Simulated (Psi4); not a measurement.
**[NO3]− (nitrate): TPSS/def2-TZVP (sweep point 7)**

What is the vertical ionisation energy of [NO3]− (nitrate) at TPSS/def2-TZVP (sweep point 7)? 

Program for the calculation: Psi4 1.11.

4 further runs of the same task are left out: 4 set aside as unsound or not needed.

**What is known from experiment.**

Infrared spectroscopy of nitrate enclosed in a cationic sodium tert-butoxide cage, [Na₁₃(OtBu)₁₂]⁺, gives the antisymmetric stretch at 1401 cm⁻¹ and the out-of-plane bend at 834 cm⁻¹ [2]. With ¹⁵N these bands move down to 1369 and 815 cm⁻¹, which confirms their origin [2]. The shifts of 32 and 19 cm⁻¹ test the calculated motion of nitrogen in each mode.

Infrared spectra of UV-photolysed ices, NH₃/O₂ and a water-poor H₂O/CO₂/NH₃/O₂ mixture, show two strong nitrate bands at 1385 and 1335 cm⁻¹ once heating to 160 K has driven off the ammonia; they almost vanish in water-dominated ices [1]. In the free, trigonal planar ion the antisymmetric stretch is doubly degenerate, so the pair probably reflects a degeneracy lifted by the surroundings. A calculation on the isolated ion gives one frequency here, not two.

Raman spectroscopy of the caged ion places the symmetric stretch at 1076 cm⁻¹, unchanged by ¹⁵N [2], as expected for a mode in which nitrogen stays at rest.

All these are observed fundamentals of an ion in contact with its neighbours. Anharmonicity puts the harmonic frequencies of the stretches higher, by roughly 1 to 3%.

Sources

[1] "Origin of the 6.85 micron band near young stellar objects: The ammonium ion (NH4+) revisited" (2002, arXiv:astro-ph/0212230)
[2] "Endohedral Mixed Aggregates: Sodium Alkoxide Cages with Organic or Inorganic Central Anions and Variable Hull" (2021, doi:10.1002/chem.202100912)

This is context; the session makes no direct comparison.

## Step 1: The structure to begin with

[NO3]−: 4 atoms, total charge -1, spin state singlet. SMILES: `O=[N+]([O-])[O-]`. Geometry: relaxed at GFN2-xTB.

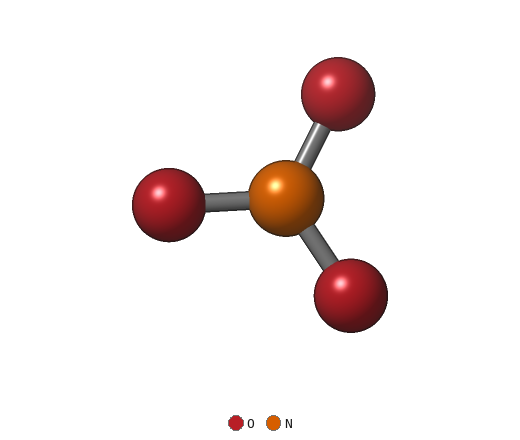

The structure, seen from a chosen angle (oxygen red, nitrogen orange).

## Step 2: A single-point energy at TPSS/def2-TZVP (sweep point 7)

calc.inp

```
memory 1600 mb

molecule molecule1 {
  -1 1
  O      0.295750     0.520330     1.080370
  N     -0.005970    -0.003400     0.003140
  O      0.467940    -1.101740    -0.303400
  O     -0.757710     0.584820    -0.780120
  symmetry c1
}

set reference rks
set puream true
set scf_type pk
set dft_radial_points 150
set dft_spherical_points 974

E = energy('tpss/def2-TZVP')
```

The run is started by

```sh
$ psi4 -i calc.inp -o calc.out -n 1
```

calc.out, cut to the lines that bear on the results:

```text
[...]
  Running in c1 symmetry.
[...]
  Nuclear repulsion =  119.490016718017088
[...]
  Multiplicity = 1
[...]
  Nalpha       = 16
  Nbeta        = 16
[...]
    Number of basis functions: 124
[...]
   @RKS iter   1:  -280.22531632161184    6.62181e-02   7.57440e-03 ADIIS/DIIS
[...]
   @RKS iter   8:  -280.52053787083474   -1.30113e-07   3.03950e-07 DIIS
[...]
    Orbital Energies [Eh]
    ---------------------
    Doubly Occupied:
       1A    -18.651199     2A    -18.651165     3A    -18.651107
       4A    -14.109100     5A     -0.943305     6A     -0.727690
       7A     -0.727513     8A     -0.314997     9A     -0.269828
      10A     -0.235006    11A     -0.235002    12A     -0.045721
      13A     -0.045678    14A     -0.033260    15A     -0.033185
      16A      0.030261
[...]
  @RKS Final Energy:  -280.52053787083474
   => Energetics <=
    Nuclear Repulsion Energy =            119.4900167180170882
    One-Electron Energy =                -630.1815559362141812
    Two-Electron Energy =                 263.1418132916211334
    DFT Exchange-Correlation Energy =     -32.9708119442588128
    Empirical Dispersion Energy =           0.0000000000000000
    VV10 Nonlocal Energy =                  0.0000000000000000
    Total Energy =                       -280.5205378708347439
[...]
 Multipole Moments:
 ------------------------------------------------------------------------------------
     Multipole            Electronic (a.u.)      Nuclear  (a.u.)        Total (a.u.)
 ------------------------------------------------------------------------------------
 L = 1.  Multiply by 2.5417464519 to convert [e a0] to [Debye]
 Dipole X            :         -0.0058459            0.0000438           -0.0058021
 Dipole Y            :         -0.0033257            0.0000250           -0.0033008
 Dipole Z            :          0.0020909           -0.0000231            0.0020679
 Magnitude           :                                                    0.0069882
[...]
```

It took 36 s on 1 thread of Intel Xeon 6975P-C (Granite Rapids), shared host; peak memory 0.81 GiB.

## Step 3: Doublet neutral NO3 at the same level

input.in

```
memory 1.6 GB

molecule geom {
  0 2
  O      0.295750     0.520330     1.080370
  N     -0.005970    -0.003400     0.003140
  O      0.467940    -1.101740    -0.303400
  O     -0.757710     0.584820    -0.780120
  symmetry c1
}

set {
  basis def2-TZVP
  reference uks
  puream true
  scf_type pk
  dft_radial_points 150
  dft_spherical_points 974
  maxiter 150
}

energy("tpss")
```

The run is started by

```sh
$ psi4 -i input.in -o input.out -n 1
```

input.out, cut to the lines that bear on the results:

```text
[...]
  Running in c1 symmetry.
[...]
  Nuclear repulsion =  119.490016718017088
[...]
  Multiplicity = 2
[...]
  Nalpha       = 16
  Nbeta        = 15
[...]
    Number of basis functions: 124
[...]
   @UKS iter   1:  -280.28031968383766    1.12148e-02   5.11732e-03 DIIS/ADIIS
[...]
   @UKS iter  10:  -280.40438059132998   -6.89219e-08   1.66424e-07 DIIS
[...]
   @S^2 Observed:                7.532191676E-01
[...]
    Orbital Energies [Eh]
    ---------------------
    Alpha Occupied:
       1A    -19.004902     2A    -19.004897     3A    -19.004891
       4A    -14.422669     5A     -1.269725     6A     -1.060957
       7A     -1.060823     8A     -0.632070     9A     -0.576949
      10A     -0.554356    11A     -0.554319    12A     -0.383313
      13A     -0.383292    14A     -0.347769    15A     -0.347735
      16A     -0.320235
    Alpha Virtual:
      17A     -0.130015    18A      0.066572    19A      0.195783
      20A      0.204982    21A      0.205128    22A      0.282262
      23A      0.297309    24A      0.297436    25A      0.387205
[...]
  @UKS Final Energy:  -280.40438059132998
   => Energetics <=
    Nuclear Repulsion Energy =            119.4900167180170882
    One-Electron Energy =                -620.1756945319814349
    Two-Electron Energy =                 252.8504382674657336
    DFT Exchange-Correlation Energy =     -32.5691410448313903
    Empirical Dispersion Energy =           0.0000000000000000
    VV10 Nonlocal Energy =                  0.0000000000000000
    Total Energy =                       -280.4043805913299821
[...]
 Multipole Moments:
 ------------------------------------------------------------------------------------
     Multipole            Electronic (a.u.)      Nuclear  (a.u.)        Total (a.u.)
 ------------------------------------------------------------------------------------
 L = 1.  Multiply by 2.5417464519 to convert [e a0] to [Debye]
 Dipole X            :         -0.0047387            0.0000438           -0.0046949
 Dipole Y            :         -0.0027239            0.0000250           -0.0026989
 Dipole Z            :          0.0022933           -0.0000231            0.0022702
 Magnitude           :                                                    0.0058720
[...]
```

Wall time 66 s (1 thread of Intel Xeon 6975P-C (Granite Rapids), shared host); peak memory 0.81 GiB.

## Step 4: Summary of results

Level: TPSS/def2-TZVP (sweep point 7).

| quantity | value |
| --- | --- |
| singlet [NO3]−: total energy | -280.52054 Eh |
| singlet [NO3]−: HOMO energy | 0.82 eV |
| singlet [NO3]−: LUMO energy | 4.85 eV |
| singlet [NO3]−: HOMO–LUMO gap (to an unbound level, set by the basis) | 4.03 eV |
| doublet neutral NO3: total energy | -280.40438 Eh |
| doublet neutral NO3: dipole moment | 0.01 D |
| doublet neutral NO3: HOMO energy (highest over α and β) | -8.71 eV |
| doublet neutral NO3: LUMO energy (lowest over α and β) | -7.19 eV |
| doublet neutral NO3: ⟨S²⟩ | 0.753 |
| vertical detachment energy (to the doublet neutral) | 3.161 eV |

The vertical ionisation energy comes to 3.16 eV (305 kJ/mol). −ε(HOMO) before ionisation, -0.82 eV, is 3.98 eV below this ionisation energy. The HOMO (singlet [NO3]−) lies at positive energy, 0.82 eV, as semi-local functionals often give for anions; only total energies tell whether the electron is bound.
